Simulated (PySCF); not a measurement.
**MgNH2Cl (SMILES [NH2][Mg][Cl]) at B3LYP/aug-cc-pVDZ**

Aim: the vertical ionisation energy of MgNH2Cl at B3LYP/aug-cc-pVDZ, from 2 runs. 

Program for the calculation: PySCF 2.14.0.

## (1) Starting point

The species is MgNH2Cl (5 atoms), meant as a singlet with charge 0. SMILES: `[NH2][Mg][Cl]`. Geometry: relaxed at PBE0-D4/def2-TZVP.

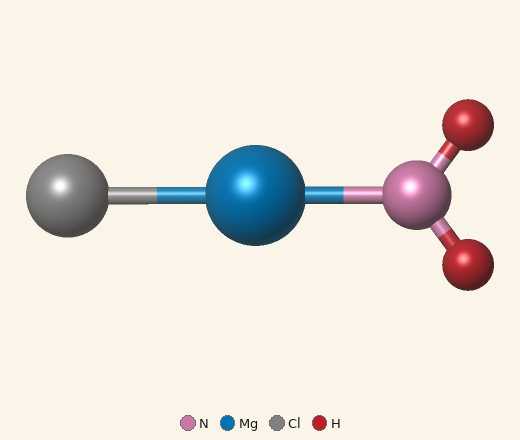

Viewed from a chosen angle; nitrogen pink, magnesium blue, chlorine grey, hydrogen red.

## (2) A single-point energy at B3LYP/aug-cc-pVDZ

calc.py reads:

```python
# [NH2][Mg][Cl]
from pyscf import gto, dft

system = gto.M(
    atom='''
N     -1.167284     1.029145    -0.840172
Mg     1.180134    -1.061648     0.789906
Cl     3.916079    -3.497505     2.689647
H     -1.488537     2.870683    -0.468841
H     -2.346095     0.520242    -2.248774
''',
    basis='aug-cc-pvdz',
    max_memory=1860,
    spin=0,
    unit='bohr',
    verbose=4,
)

mf = dft.RKS(system)
mf.xc = 'b3lyp'
mf.conv_tol = 1e-10
mf.grids.level = 4
mf.kernel()
if not mf.converged:
    mf = mf.newton().run(mf.mo_coeff, mf.mo_occ)

etot = mf.e_tot
print('Final energy', etot)
```

Launch:

```bash
$ OMP_NUM_THREADS=1 python calc.py
```

The program printed:

```text
PySCF version 2.14.0

[INPUT] num. atoms = 5
[INPUT] num. electrons = 38
[INPUT] charge = 0
[INPUT] spin (= nelec alpha-beta = 2S) = 0
[INPUT] symmetry False subgroup None
[INPUT] Mole.unit = bohr
[INPUT] Symbol           X                Y                Z      unit          X                Y                Z       unit  Magmom
[INPUT]  1 N     -0.617700091472   0.544600080732  -0.444599875653 AA   -1.167284000000   1.029145000000  -0.840172000000 Bohr   0.0
[INPUT]  2 Mg     0.624500018632  -0.561799927619   0.418000253969 AA    1.180134000000  -1.061648000000   0.789906000000 Bohr   0.0
[INPUT]  3 Cl     2.072299762962  -1.850799941079   1.423299897819 AA    3.916079000000  -3.497505000000   2.689647000000 Bohr   0.0
[INPUT]  4 H     -0.787699858011   1.519100023375  -0.248099972745 AA   -1.488537000000   2.870683000000  -0.468841000000 Bohr   0.0
[INPUT]  5 H     -1.241500008653   0.275300210563  -1.189999953309 AA   -2.346095000000   0.520242000000  -2.248774000000 Bohr   0.0

nuclear repulsion = 105.039120339609
number of shells = 34
number of NR pGTOs = 157
number of NR cGTOs = 95
basis = aug-cc-pvdz
ecp = {}

******** <class 'pyscf.dft.rks.RKS'> ********
method = RKS
initial guess = minao
damping factor = 0
level_shift factor = 0
DIIS = <class 'pyscf.scf.diis.CDIIS'>
diis_start_cycle = 1
diis_space = 8
diis_damp = 0
SCF conv_tol = 1e-10
SCF conv_tol_grad = None
SCF max_cycles = 50
direct_scf = True
direct_scf_tol = 1e-13
XC library pyscf.dft.libxc version 7.0.0
    S. Lehtola, C. Steigemann, M. J.T. Oliveira, and M. A.L. Marques.,  SoftwareX 7, 1–5 (2018)
XC functionals = b3lyp
    P. J. Stephens, F. J. Devlin, C. F. Chabalowski, and M. J. Frisch.,  J. Phys. Chem. 98, 11623 (1994)
radial grids:
    Treutler-Ahlrichs [JCP 102, 346 (1995); DOI:10.1063/1.469408] (M4) radial grids

becke partition: Becke, JCP 88, 2547 (1988); DOI:10.1063/1.454033
pruning grids: <function nwchem_prune>
grids dens level: 4
symmetrized grids: False
atomic radii adjust function: <function treutler_atomic_radii_adjust>
small_rho_cutoff = 0
Set gradient conv threshold to 1e-05
Initial guess from minao.
tot grids = 115944
init E= -716.371974410473
  HOMO = -0.31386184587558  LUMO = -0.101477942042891  gap/eV = 5.77926
cycle= 1 E= -716.276589730988  delta_E= 0.0954  |g|= 0.644  |ddm|= 2.29
  HOMO = -0.112759585035978  LUMO = -0.0402439692529297  gap/eV = 1.97325
cycle= 2 E= -716.012570858036  delta_E= 0.264  |g|= 1.19  |ddm|= 1.69
  HOMO = -0.258453901612854  LUMO = -0.0628901471626544  gap/eV = 5.32156
cycle= 3 E= -716.379919366935  delta_E= -0.367  |g|= 0.12  |ddm|= 1.03
  HOMO = -0.237975451517348  LUMO = -0.0612654814538334  gap/eV = 4.80852
cycle= 4 E= -716.383700756653  delta_E= -0.00378  |g|= 0.0395  |ddm|= 0.161
  HOMO = -0.237663922819852  LUMO = -0.0608316827775823  gap/eV = 4.81185
cycle= 5 E= -716.384148688869  delta_E= -0.000448  |g|= 0.00514  |ddm|= 0.0435
  HOMO = -0.23795782070545  LUMO = -0.0604014850070063  gap/eV = 4.83155
cycle= 6 E= -716.384155925345  delta_E= -7.24e-06  |g|= 0.00153  |ddm|= 0.00654
  HOMO = -0.238332415876232  LUMO = -0.0605376242576066  gap/eV = 4.83804
cycle= 7 E= -716.384156555665  delta_E= -6.3e-07  |g|= 0.000263  |ddm|= 0.00181
  HOMO = -0.238351129218167  LUMO = -0.0605350834850391  gap/eV = 4.83862
cycle= 8 E= -716.384156575144  delta_E= -1.95e-08  |g|= 3.81e-05  |ddm|= 0.000344
  HOMO = -0.238355400923546  LUMO = -0.0605347516657719  gap/eV = 4.83875
cycle= 9 E= -716.384156575561  delta_E= -4.17e-10  |g|= 1.85e-06  |ddm|= 6.09e-05
  HOMO = -0.23835534983381  LUMO = -0.0605348989387049  gap/eV = 4.83874
cycle= 10 E= -716.384156575566  delta_E= -4.89e-12  |g|= 2.59e-07  |ddm|= 5.84e-06
  HOMO = -0.238355324878376  LUMO = -0.0605348680247997  gap/eV = 4.83874
Extra cycle  E= -716.38415657556  delta_E= 5.8e-12  |g|= 1.13e-07  |ddm|= 8.42e-07
converged SCF energy = -716.38415657556
Final energy -716.3841565755598
```

Wall time 9.9 s (1 thread of Intel Xeon Platinum 8488C (Sapphire Rapids), shared host); peak memory 0.46 GiB.

## (3) The doublet cation at the same level

input.py reads:

```python
from pyscf import gto, dft

molecule = gto.Mole()
molecule.atom = '''
N   -0.617700   0.544600  -0.444600
Mg   0.624500  -0.561800   0.418000
Cl   2.072300  -1.850800   1.423300
H   -0.787700   1.519100  -0.248100
H   -1.241500   0.275300  -1.190000
'''
molecule.basis = 'aug-cc-pvdz'
molecule.max_memory = 1860
molecule.charge = 1
molecule.verbose = 3
molecule.spin = 1
molecule.build()

ks = dft.UKS(molecule, xc='b3lyp')
ks.conv_tol = 1e-10
ks.grids.level = 4
ks.kernel()
if not ks.converged:
    ks = ks.newton().run(ks.mo_coeff, ks.mo_occ)

e_final = ks.e_tot
print(f'total energy: {e_final:.8f} hartree')
```

Launch:

```bash
$ OMP_NUM_THREADS=1 python input.py
```

The program printed:

```text
WARN: HOMO -0.313861846690437 >= LUMO -0.313861846690436

WARN: HOMO -0.375652361014799 >= LUMO -0.37533925019156

converged SCF energy = -716.045083997486  <S^2> = 0.75593573  2S+1 = 2.0059269
total energy: -716.04508400 hartree
```

Wall time 19 s (1 thread of Intel Xeon Platinum 8488C (Sapphire Rapids), shared host); peak memory 0.47 GiB.

## (4) Outcome

At B3LYP/aug-cc-pVDZ:

| quantity | value |
| --- | --- |
| singlet MgNH2Cl: total energy | -716.38416 Eh |
| singlet MgNH2Cl: dipole moment | 2.19 D |
| singlet MgNH2Cl: HOMO energy | -6.49 eV |
| singlet MgNH2Cl: LUMO energy | -1.65 eV |
| singlet MgNH2Cl: HOMO–LUMO gap | 4.84 eV |
| doublet cation: total energy | -716.04508 Eh |
| doublet cation: HOMO energy (highest over α and β) | -12.80 eV |
| doublet cation: LUMO energy (lowest over α and β) | -11.86 eV |
| doublet cation: ⟨S²⟩ | 0.756 |
| vertical ionisation energy (to the doublet cation) | 9.227 eV |

In words: The vertical ionisation energy comes to 9.23 eV (890 kJ/mol). The negative HOMO energy of the first species, 6.49 eV, lies 2.74 eV below that difference. Mulliken charges (singlet MgNH2Cl) run from -0.32 on N1 to +0.93 on Mg2; in a basis this large or diffuse they mean little. Mulliken charges (doublet cation) run from -0.11 on N1 to +1.13 on Mg2; in a basis this large or diffuse they mean little.
